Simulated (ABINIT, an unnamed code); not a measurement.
# A GW chain in ABINIT: H6PbCBr3N (Pm), part 2 of 3

Aim: the G0W0 gap of H6PbCBr3N (Pm) on PBEsol, step by step.

ABINIT 10.8.3; PBEsol and many-body steps on it, plane waves. Known limits of the many-body steps: not at the basis limit; no spin-orbit coupling; coarse k mesh.

So far. Step 2 (Ground state): The gap is direct, at (0.500, 0.500, 0.500).

**3. Bands along the symmetry lines**

Level of this step: DFT, PBEsol, plane waves, norm-conserving pseudopotentials (ABINIT).

The cheap functional maps the bands first; the places of the edges decide which points the dearer methods must see.

Contents of run.abi:

```
acell 3*1.0 Angstrom
rprim 
  6.038531000000 -0.000000000000 -0.000000000000
  -0.000000000000 6.059680000000 0.000000000000
  -0.007679000000 0.000000000000 6.128174000000
ntypat 5
znucl 1 82 6 35 7
natom 12
typat 1 1 1 1 1 1 2 3 4 4 4 5
xred 
  0.218258000000 0.862101000000 0.968190000000
  0.177786000000 0.000000000000 0.198636000000
  0.825095000000 0.851944000000 0.061619000000
  0.869341000000 0.000000000000 0.811715000000
  0.825095000000 0.148056000000 0.061619000000
  0.218258000000 0.137899000000 0.968190000000
  0.475266000000 0.500000000000 0.477994000000
  0.897311000000 0.000000000000 0.988520000000
  0.430028000000 0.500000000000 0.972748000000
  0.434852000000 0.000000000000 0.512708000000
  0.966538000000 0.500000000000 0.440736000000
  0.140606000000 0.000000000000 0.032465000000
pp_dirpath "pseudos"
pseudos "H.upf, Pb.upf, C.upf, Br.upf, N.upf"
ecut 37
iscf -2
irdden 1
kptopt 0
nkpt 31
kpt 
  0.00000000 0.00000000 0.00000000
  0.00000000 0.16666667 0.00000000
  0.00000000 0.33333333 0.00000000
  0.00000000 0.50000000 0.00000000
  0.00000000 0.50000000 0.16666667
  0.00000000 0.50000000 0.33333333
  0.00000000 0.50000000 0.50000000
  0.00000000 0.33333333 0.50000000
  0.00000000 0.16666667 0.50000000
  0.00000000 0.00000000 0.50000000
  0.00000000 0.00000000 0.33333333
  0.00000000 0.00000000 0.16666667
  0.00000000 0.00000000 0.00000000
  -0.16666667 0.00000000 0.16666667
  -0.33333333 0.00000000 0.33333333
  -0.50000000 0.00000000 0.50000000
  -0.50000000 0.16666667 0.50000000
  -0.50000000 0.33333333 0.50000000
  -0.50000000 0.50000000 0.50000000
  -0.33333333 0.50000000 0.33333333
  -0.16666667 0.50000000 0.16666667
  0.00000000 0.50000000 0.00000000
  -0.16666667 0.50000000 0.00000000
  -0.33333333 0.50000000 0.00000000
  -0.50000000 0.50000000 0.00000000
  -0.50000000 0.33333333 0.00000000
  -0.50000000 0.16666667 0.00000000
  -0.50000000 0.00000000 0.00000000
  -0.33333333 0.00000000 0.00000000
  -0.16666667 0.00000000 0.00000000
  0.00000000 0.00000000 0.00000000
istwfk *1
nband 51
nbdbuf 2
tolwfr 1e-08
nstep 40
prtwf 0
prtvol 0
indata_prefix "in"
outdata_prefix "out"
tmpdata_prefix "tmp"
```

Launch:

```console
OMP_NUM_THREADS=1 mpirun -n 4 abinit run.abi > log
```

Numbers of over 12 decimals in the logs are rounded to 6 here.

The log of the run:

```text
.Version 10.8.3 of ABINIT. v10.8.2 released Aug 2026.

 Symmetries : space group Pm (#  6); Bravais mP (primitive monocl.)
[... echo of the input left out ...]
== DATASET  1 ==================================================================
-   mpi_nproc: 4, omp_nthreads: 1 (-1 if OMP is not activated)

--- !DatasetInfo
iteration_state: {dtset: 1, }
dimensions: {natom: 12, nkpt: 31, mband: 51, nsppol: 1, nspinor: 1, nspden: 1, mpw: 16306, }
cutoff_energies: {ecut:  37.0, pawecutdg:  -1.0, }
electrons: {nelect:   8.80000000E+01, charge:   0.00000000E+00, occopt:   1.00000000E+00, tsmear:   1.00000000E-02, }

 Real(R)+Recip(G) space primitive vectors, cartesian coordinates (Bohr,Bohr^-1):
 R(1)= 11.4111698  0.0000000  0.0000000  G(1)=  0.0876334  0.0000000  0.0001098
 R(2)=  0.0000000 11.4511356  0.0000000  G(2)=  0.0000000  0.0873276  0.0000000
 R(3)= -0.0145112  0.0000000 11.5805705  G(3)=  0.0000000  0.0000000  0.0863515
 Unit cell volume ucvol=  1.5132430E+03 bohr^3
 Angles (23,13,12)=  9.00000000E+01  9.00717953E+01  9.00000000E+01 degrees

 getcut: wavevector=  0.0000  0.0000  0.0000  ngfft=  64  64  64
         ecut(hartree)=     37.000   => boxcut(ratio)=   2.01829

--- Pseudopotential description ------------------------------------------------
- H Generated using ONCVPSP code by D. R. Hamann
-  1.00000   1.00000  180301                  znucl, zion, pspdat
12 -116133 1 -1 1180                          pspcod,pspxc,lmax,lloc,mmax
     nproj     2     1     0
  pspatm : epsatm=    0.35585368
         --- l  ekb(1:nproj) -->
             0   -1.674911   -0.523609
             1   -0.494138
 pspatm: atomic psp has been read  and splines computed

- Pb Generated using ONCVPSP code by D. R. Hamann
- 82.00000  22.00000  180301                  znucl, zion, pspdat
12 -116133 2 -1 1678                          pspcod,pspxc,lmax,lloc,mmax
     nproj     2     2     2
  pspatm : epsatm=   27.24616311
         --- l  ekb(1:nproj) -->
             0   16.718077    2.142855
             1    7.403376    1.248372
[...]
pspatm: atomic psp has been read  and splines computed

- C Generated using ONCVPSP code by D. R. Hamann
-  6.00000   4.00000  180301                  znucl, zion, pspdat
12 -116133 1 -1 1248                          pspcod,pspxc,lmax,lloc,mmax
     nproj     2     2     0
  pspatm : epsatm=    4.34909242
         --- l  ekb(1:nproj) -->
[...]
pspatm: atomic psp has been read  and splines computed

- Br Generated using ONCVPSP code by D. R. Hamann
- 35.00000  17.00000  180301                  znucl, zion, pspdat
12 -116133 2 -1 1098                          pspcod,pspxc,lmax,lloc,mmax
     nproj     2     2     2
  pspatm : epsatm=   31.49815384
         --- l  ekb(1:nproj) -->
[...]
pspatm: atomic psp has been read  and splines computed

- N Generated using ONCVPSP code by D. R. Hamann
[...]
-2.5111E-02 -2.4431E-02  1.6198E-01  2.0282E-01  2.0595E-01  2.2426E-01
[...]
--- !ResultsGS
iteration_state: {dtset: 1, }
comment   : Summary of ground state results
lattice_vectors:
- [ 11.4111698,  -0.0000000,  -0.0000000, ]
- [ -0.0000000,  11.4511356,   0.0000000, ]
- [ -0.0145112,   0.0000000,  11.5805705, ]
lattice_lengths: [  11.41117,   11.45114,   11.58058, ]
lattice_angles: [ 90.000,  90.072,  90.000, ] # degrees, (23, 13, 12)
lattice_volume:   1.5132430E+03
convergence: {deltae:  0.000E+00, res2:  0.000E+00, residm:  1.000E-08, diffor:  0.000E+00, }
etotal    :  -6.35458988E+02
entropy   :   0.00000000E+00
fermie    :   1.28454767E-02
cartesian_stress_tensor: null
pressure_GPa: null
xred      :
- [  2.1826E-01,   8.6210E-01,   9.6819E-01,  H]
- [  1.7779E-01,   0.0000E+00,   1.9864E-01,  H]
- [  8.2510E-01,   8.5194E-01,   6.1619E-02,  H]
- [  8.6934E-01,   0.0000E+00,   8.1172E-01,  H]
- [  8.2510E-01,   1.4806E-01,   6.1619E-02,  H]
- [  2.1826E-01,   1.3790E-01,   9.6819E-01,  H]
- [  4.7527E-01,   5.0000E-01,   4.7799E-01, Pb]
- [  8.9731E-01,   0.0000E+00,   9.8852E-01,  C]
- [  4.3003E-01,   5.0000E-01,   9.7275E-01, Br]
- [  4.3485E-01,   0.0000E+00,   5.1271E-01, Br]
- [  9.6654E-01,   5.0000E-01,   4.4074E-01, Br]
- [  1.4061E-01,   0.0000E+00,   3.2465E-02,  N]
cartesian_forces: null
force_length_stats: {min: null, max: null, mean: null, }

 Integrated electronic density in atomic spheres:
 ------------------------------------------------
 Atom  Sphere_radius  Integrated_density
[...]
================================================================================

 ----iterations are completed or convergence reached----

 Mean square residual over all n,k,spin=   53.884E-10; max=  99.997E-10
 reduced coordinates (array xred) for   12 atoms
[...]
cartesian coordinates (angstrom) at end:
    1      1.310523     5.224056     5.933237
    2      1.072041     0.000000     1.217276
    3      4.981889     5.162508     0.377612
[...]
11      5.833085     3.029840     2.700907
   12      0.848804     0.000000     0.198951
 length scales=  1.889726125908  1.889726125908  1.889726125908 bohr
              =  1.000000000000  1.000000000000  1.000000000000 angstroms
 prteigrs : about to open file out_EIG
 Eigenvalues (hartree) for nkpt=  31  k points:
 kpt#   1, nband= 51, wtk=  1.00000, kpt=  0.0000  0.0000  0.0000 (reduced coord)
[...]
kpt#   2, nband= 51, wtk=  1.00000, kpt=  0.0000  0.1667  0.0000 (reduced coord)
[...]
kpt#   3, nband= 51, wtk=  1.00000, kpt=  0.0000  0.3333  0.0000 (reduced coord)
[...]
kpt#  30, nband= 51, wtk=  1.00000, kpt= -0.1667  0.0000  0.0000 (reduced coord)
[...]
0.22505    0.23217    0.23890
 kpt#  31, nband= 51, wtk=  1.00000, kpt=  0.0000  0.0000  0.0000 (reduced coord)
[...]
-0.23322   -0.15617   -0.15548   -0.11020   -0.10942   -0.10440   -0.04532   -0.04251
  -0.04011   -0.03610   -0.02511   -0.02443    0.16198    0.20282    0.20595    0.22426
   0.22742    0.23433    0.23578

== END DATASET(S) ==============================================================
================================================================================

 -outvars: echo values of variables after computation  --------
            nband          51
             nkpt          31
          spgroup           6
 [... the other variables as echoed above ...]

 Calculation completed.
```

This step gave:

* gap: 2.005 eV
* k of the valence top: -0.5, 0.5, 0.5
* k of the conduction bottom: -0.5, 0.5, 0.5
* least direct gap: 2.005 eV

The gap is 2.005 eV, as in the run before at this level.

Electronic bands along the path, in eV, zero at the top of the highest filled band:

```
point  band 41  band 42  band 43  band 44  band 45  band 46  band 47  band 48
    Γ    -1.44    -1.33    -1.03    -1.01     4.06     5.17     5.25     5.75
    Z    -1.32    -1.24    -1.06    -0.98     2.83     4.89     5.41     5.48
    D    -1.35    -1.25    -1.18    -0.59     2.41     2.46     5.14     5.68
    B    -1.35    -1.28    -1.04    -0.99     2.75     5.10     5.22     5.45
    Γ    -1.44    -1.33    -1.03    -1.01     4.06     5.17     5.25     5.75
    A    -1.49    -1.21    -0.81    -0.39     2.38     2.55     4.80     5.27
    E    -1.25    -0.81    -0.81     0.00     2.00     2.02     2.23     5.29
    Z    -1.32    -1.24    -1.06    -0.98     2.83     4.89     5.41     5.48
   C2    -1.50    -1.21    -0.81    -0.30     2.41     2.53     4.74     5.44
   Y2    -1.39    -1.18    -1.15    -0.71     2.86     4.31     4.98     5.06
    Γ    -1.44    -1.33    -1.03    -1.01     4.06     5.17     5.25     5.75
```

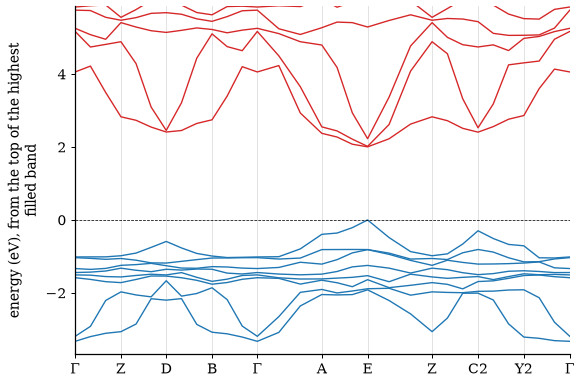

Electronic bands along the path; lines of filled and empty bands in two colours.

**4. Empty states on the mesh, 2×2×2 mesh, 337 bands**

The sums over transitions need many empty states on a uniform mesh; this step solves for them.

Contents of run.abi:

```
acell 3*1.0 Angstrom
rprim 
  6.038531000000 -0.000000000000 -0.000000000000
  -0.000000000000 6.059680000000 0.000000000000
  -0.007679000000 0.000000000000 6.128174000000
ntypat 5
znucl 1 82 6 35 7
natom 12
typat 1 1 1 1 1 1 2 3 4 4 4 5
xred 
  0.218258000000 0.862101000000 0.968190000000
  0.177786000000 0.000000000000 0.198636000000
  0.825095000000 0.851944000000 0.061619000000
  0.869341000000 0.000000000000 0.811715000000
  0.825095000000 0.148056000000 0.061619000000
  0.218258000000 0.137899000000 0.968190000000
  0.475266000000 0.500000000000 0.477994000000
  0.897311000000 0.000000000000 0.988520000000
  0.430028000000 0.500000000000 0.972748000000
  0.434852000000 0.000000000000 0.512708000000
  0.966538000000 0.500000000000 0.440736000000
  0.140606000000 0.000000000000 0.032465000000
pp_dirpath "pseudos"
pseudos "H.upf, Pb.upf, C.upf, Br.upf, N.upf"
ecut 37
ngkpt 2 2 2
nshiftk 1
shiftk 0 0 0
kptopt 1
chksymbreak 0
iscf -2
irdden 1
istwfk *1
nband 337
nbdbuf 30
tolwfr 1e-09
nstep 60
prtvol 0
indata_prefix "in"
outdata_prefix "out"
tmpdata_prefix "tmp"
```

The log of the run:

```text
.Version 10.8.3 of ABINIT. v10.8.2 released Aug 2026.

 Symmetries : space group Pm (#  6); Bravais mP (primitive monocl.)
[... echo of the input left out ...]
== DATASET  1 ==================================================================
-   mpi_nproc: 4, omp_nthreads: 1 (-1 if OMP is not activated)

--- !DatasetInfo
iteration_state: {dtset: 1, }
dimensions: {natom: 12, nkpt: 8, mband: 337, nsppol: 1, nspinor: 1, nspden: 1, mpw: 16306, }
cutoff_energies: {ecut:  37.0, pawecutdg:  -1.0, }
electrons: {nelect:   8.80000000E+01, charge:   0.00000000E+00, occopt:   1.00000000E+00, tsmear:   1.00000000E-02, }

 Real(R)+Recip(G) space primitive vectors, cartesian coordinates (Bohr,Bohr^-1):
 R(1)= 11.4111698  0.0000000  0.0000000  G(1)=  0.0876334  0.0000000  0.0001098
 R(2)=  0.0000000 11.4511356  0.0000000  G(2)=  0.0000000  0.0873276  0.0000000
 R(3)= -0.0145112  0.0000000 11.5805705  G(3)=  0.0000000  0.0000000  0.0863515
 Unit cell volume ucvol=  1.5132430E+03 bohr^3
 Angles (23,13,12)=  9.00000000E+01  9.00717953E+01  9.00000000E+01 degrees

 getcut: wavevector=  0.0000  0.0000  0.0000  ngfft=  64  64  64
         ecut(hartree)=     37.000   => boxcut(ratio)=   2.01829

--- Pseudopotential description ------------------------------------------------
- H Generated using ONCVPSP code by D. R. Hamann
-  1.00000   1.00000  180301                  znucl, zion, pspdat
12 -116133 1 -1 1180                          pspcod,pspxc,lmax,lloc,mmax
     nproj     2     1     0
  pspatm : epsatm=    0.35585368
         --- l  ekb(1:nproj) -->
             0   -1.674911   -0.523609
             1   -0.494138
 pspatm: atomic psp has been read  and splines computed

- Pb Generated using ONCVPSP code by D. R. Hamann
- 82.00000  22.00000  180301                  znucl, zion, pspdat
12 -116133 2 -1 1678                          pspcod,pspxc,lmax,lloc,mmax
     nproj     2     2     2
  pspatm : epsatm=   27.24616311
         --- l  ekb(1:nproj) -->
             0   16.718077    2.142855
             1    7.403376    1.248372
[...]
pspatm: atomic psp has been read  and splines computed

- C Generated using ONCVPSP code by D. R. Hamann
-  6.00000   4.00000  180301                  znucl, zion, pspdat
12 -116133 1 -1 1248                          pspcod,pspxc,lmax,lloc,mmax
     nproj     2     2     0
  pspatm : epsatm=    4.34909242
         --- l  ekb(1:nproj) -->
[...]
pspatm: atomic psp has been read  and splines computed

- Br Generated using ONCVPSP code by D. R. Hamann
- 35.00000  17.00000  180301                  znucl, zion, pspdat
12 -116133 2 -1 1098                          pspcod,pspxc,lmax,lloc,mmax
     nproj     2     2     2
  pspatm : epsatm=   31.49815384
         --- l  ekb(1:nproj) -->
[...]
pspatm: atomic psp has been read  and splines computed

- N Generated using ONCVPSP code by D. R. Hamann
[...]
-2.1840E+00 -2.1836E+00 -2.1825E+00 -2.1817E+00 -2.1808E+00 -2.1807E+00
 -2.1781E+00 -2.1781E+00 -2.1722E+00 -2.1705E+00 -2.1704E+00 -2.1657E+00
[...]
2.3836E+00  2.3876E+00  2.3895E+00  2.3910E+00  2.3924E+00  2.3940E+00
  2.4052E+00  2.4065E+00  2.4141E+00  2.4184E+00  2.4217E+00  2.4272E+00
  2.4312E+00
 prteigrs : prtvol=0 or 1, do not print more k-points.

--- !ResultsGS
iteration_state: {dtset: 1, }
comment   : Summary of ground state results
lattice_vectors:
- [ 11.4111698,  -0.0000000,  -0.0000000, ]
- [ -0.0000000,  11.4511356,   0.0000000, ]
- [ -0.0145112,   0.0000000,  11.5805705, ]
lattice_lengths: [  11.41117,   11.45114,   11.58058, ]
lattice_angles: [ 90.000,  90.072,  90.000, ] # degrees, (23, 13, 12)
lattice_volume:   1.5132430E+03
convergence: {deltae:  0.000E+00, res2:  0.000E+00, residm:  9.992E-10, diffor:  0.000E+00, }
etotal    :  -6.35458988E+02
entropy   :   0.00000000E+00
fermie    :   1.28454767E-02
cartesian_stress_tensor: null
pressure_GPa: null
xred      :
- [  2.1826E-01,   8.6210E-01,   9.6819E-01,  H]
- [  1.7779E-01,   0.0000E+00,   1.9864E-01,  H]
- [  8.2510E-01,   8.5194E-01,   6.1619E-02,  H]
- [  8.6934E-01,   0.0000E+00,   8.1172E-01,  H]
- [  8.2510E-01,   1.4806E-01,   6.1619E-02,  H]
- [  2.1826E-01,   1.3790E-01,   9.6819E-01,  H]
- [  4.7527E-01,   5.0000E-01,   4.7799E-01, Pb]
- [  8.9731E-01,   0.0000E+00,   9.8852E-01,  C]
- [  4.3003E-01,   5.0000E-01,   9.7275E-01, Br]
- [  4.3485E-01,   0.0000E+00,   5.1271E-01, Br]
- [  9.6654E-01,   5.0000E-01,   4.4074E-01, Br]
- [  1.4061E-01,   0.0000E+00,   3.2465E-02,  N]
cartesian_forces: null
force_length_stats: {min: null, max: null, mean: null, }

 Integrated electronic density in atomic spheres:
 ------------------------------------------------
 Atom  Sphere_radius  Integrated_density
[...]
================================================================================

 ----iterations are completed or convergence reached----

 Mean square residual over all n,k,spin=   46.877E-11; max=  99.919E-11
 reduced coordinates (array xred) for   12 atoms
[...]
0.966538000000      0.500000000000      0.440736000000
       0.140606000000      0.000000000000      0.032465000000

 cartesian coordinates (angstrom) at end:
    1      1.310523     5.224056     5.933237
    2      1.072041     0.000000     1.217276
    3      4.981889     5.162508     0.377612
[...]
11      5.833085     3.029840     2.700907
   12      0.848804     0.000000     0.198951
 length scales=  1.889726125908  1.889726125908  1.889726125908 bohr
              =  1.000000000000  1.000000000000  1.000000000000 angstroms
 prteigrs : about to open file out_EIG
 Eigenvalues (hartree) for nkpt=   8  k points:
 kpt#   1, nband=337, wtk=  0.12500, kpt=  0.0000  0.0000  0.0000 (reduced coord)
[...]
2.36732    2.37062    2.37403    2.38098    2.38361    2.38759    2.38946    2.39103
   2.39245    2.39397    2.40521    2.40653    2.41409    2.41844    2.42166    2.42721
   2.43124
 prteigrs : prtvol=0 or 1, do not print more k-points.

== END DATASET(S) ==============================================================
================================================================================

 -outvars: echo values of variables after computation  --------
            nband         337
             nkpt           8
          spgroup           6
 [... the other variables as echoed above ...]

 Calculation completed.
```

This step gave:

```yaml
gap: 2.005 eV
k_of_the_valence_top: 0.5, 0.5, 0.5
k_of_the_conduction_bottom: 0.5, 0.5, 0.5
least_direct_gap: 2.005 eV
k_points_computed: 8
lowest_point_of_the_top_converged_band_above_the_valence_top: 59.7951 eV
```

On this mesh the gap is 2.005 eV.

**5. Screening, 2×2×2 mesh, 307 bands, screening to 149.7 eV**

The RPA dielectric matrix is built and inverted for each q.

This step: RPA screening on PBEsol, plane waves, norm-conserving pseudopotentials.

Changes to run.abi since step 4:

```diff
@@ -30,10 +30,11 @@
 chksymbreak 0
-iscf -2
-irdden 1
 istwfk *1
-nband 337
-nbdbuf 30
-tolwfr 1e-09
-nstep 60
-prtvol 0
+occopt 1
+irdwfk 1
+optdriver 3
+nband 307
+ecuteps 5.5
+inclvkb 2
+awtr 1
+symchi 1
 indata_prefix "in"
```

The log of the run:

```text
.Version 10.8.3 of ABINIT. v10.8.2 released Aug 2026.

 Symmetries : space group Pm (#  6); Bravais mP (primitive monocl.)
[... echo of the input left out ...]
== DATASET  1 ==================================================================
-   mpi_nproc: 4, omp_nthreads: 1 (-1 if OMP is not activated)

--- !DatasetInfo
iteration_state: {dtset: 1, }
dimensions: {natom: 12, nkpt: 8, mband: 307, nsppol: 1, nspinor: 1, nspden: 1, mpw: 16306, }
cutoff_energies: {ecut:  37.0, pawecutdg:  -1.0, }
electrons: {nelect:   8.80000000E+01, charge:   0.00000000E+00, occopt:   1.00000000E+00, tsmear:   1.00000000E-02, }

 SCREENING: Calculation of the susceptibility and dielectric matrices

 Based on a program developped by R.W. Godby, V. Olevano, G. Onida, and L. Reining.
 Incorporated in ABINIT by V. Olevano, G.-M. Rignanese, and M. Torrent.
.Using double precision arithmetic ; gwpc =  8

[... cell and pseudopotentials left out ...]
--------------------------------------------------------------------------------

 ==== K-mesh for the wavefunctions ====
 Number of points in the irreducible wedge :     8
[... list of points left out ...]
 Together with  2 symmetry operations and time-reversal symmetry
 yields     8 points in the full Brillouin Zone.

 ==== Q-mesh for the screening function ====
 Number of points in the irreducible wedge :     8
[... list of points left out ...]
 Together with  2 symmetry operations and time-reversal symmetry
 yields     8 points in the full Brillouin Zone.

 setmesh: FFT mesh size selected  =    45x   45x   45
          total number of points  =        91125

 vcoul_init : cutoff-mode = AUXILIARY_FUNCTION
 q-points for optical limit:   1
     1)      0.000010    0.000020    0.000030

- screening: taking advantage of time-reversal symmetry
- Maximum band index for partially occupied states nbvw = 44
- Remaining bands to be divided among processors   nbcw = 263
- Number of bands treated by each node ~65

 Number of electrons calculated from density =   88.0000; Expected =   88.0000
 average of density, n =  0.058153
 r_s =    1.6012
 omega_plasma =   23.2618 [eV]

 calculating chi0 at frequencies [eV] :
  1    0.000000E+00    0.000000E+00
  2    0.000000E+00    2.326176E+01

--------------------------------------------------------------------------------
  q-point number  1        q = ( 0.000000, 0.000000, 0.000000) [r.l.u.]
--------------------------------------------------------------------------------
[... chi0 elements left out ...]
 For q-point:  0.000010 0.000020 0.000030
  dielectric constant =   6.4357
  dielectric constant without local fields =   7.3578

  Average fulfillment of the sum rule on Im[epsilon] for q-point    1 :     60.54  [%]
[... wings left out ...]
  q-point number  2        q = ( 0.500000, 0.000000, 0.000000) [r.l.u.]
--------------------------------------------------------------------------------
[... chi0 elements left out ...]
  Average fulfillment of the sum rule on Im[epsilon] for q-point    2 :     64.53  [%]

 [... 6 further q-points ...]
```

Numbers from this step:

* ε∞ with local fields, on this mesh, along the program's q direction: 6.436
* the same without local fields: 7.358
* plasma frequency: 23.26 eV
* plane waves in the screening matrix: 933

Local fields lower ε∞ by 13 %. On a Γ-centred mesh this coarse the value itself is usually too large, while a short band sum pulls it down.

[end of part 2 of 3]

[Paths, hosts, dates, memory and timing lines, banners, echoed tables and standing remarks are left out of the program output.]

[Logs are printed without paths, hosts, clocks, repeated set-up lines and the standing remarks that a program may print on its own settings, such as how far it seeks lower states.]

[Runs of the session that timed out or met a known fault of the program may be left out.]

[Hosts, paths, dates, database ids (printed as entryN), source tags and the programs' standing remarks are cut or masked in the printed files.]

[G0W0 gaps are taken among the corrected bands and points alone; a level outside them can change the order at an edge.]

[Where the unnamed code stands beside ABINIT at settings called matched, ABINIT's density can come from a denser mesh and the files from another edition; pairs whose starting gaps differed by over 0.03 eV were left out, so agreement reads better than it is.]
